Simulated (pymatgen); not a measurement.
# Reading strain from powder lines: Ca₃Ga₈

Ca₃Ga₈ in the orthorhombic space group Immm, a = 4.268 Å, b = 4.298 Å and c = 25.509 Å (computed by DFT). Kinematic patterns for Co Kα radiation (1.7903 Å), computed for this cell and for copies with all axes scaled by +0.5 % and +2.0 %.

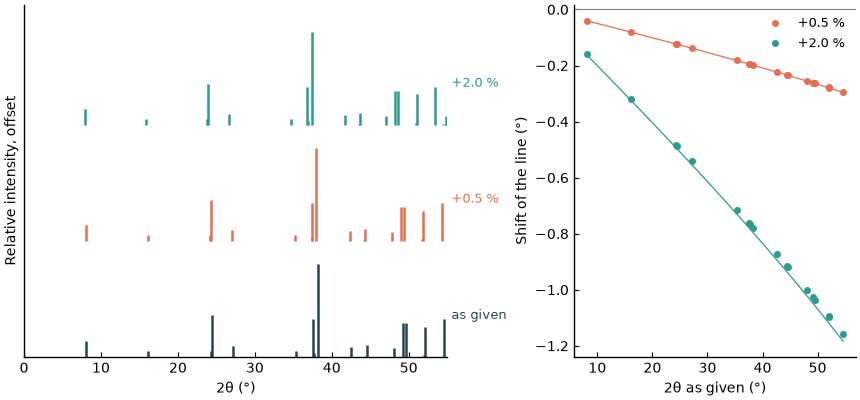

When every axis grows by 2.0 %, (002) at 8.05° moves by −0.16° and (1 1 10) at 54.62° by −1.16°. Differentiating Bragg's law gives Δ(2θ) = −2 tan θ · Δd/d (the curves on the right), so the same strain shifts lines at high angles most. That's why lattice constants are best taken from them. Whether Ca₃Ga₈ takes this structure at room conditions isn't tested here.

What the underlying runs cost (pymatgen, X-ray powder pattern, Ca3Ga8): 3 runs, 1.4 to 1.5 s each, on 1 thread of Arm Neoverse V1, shared host.
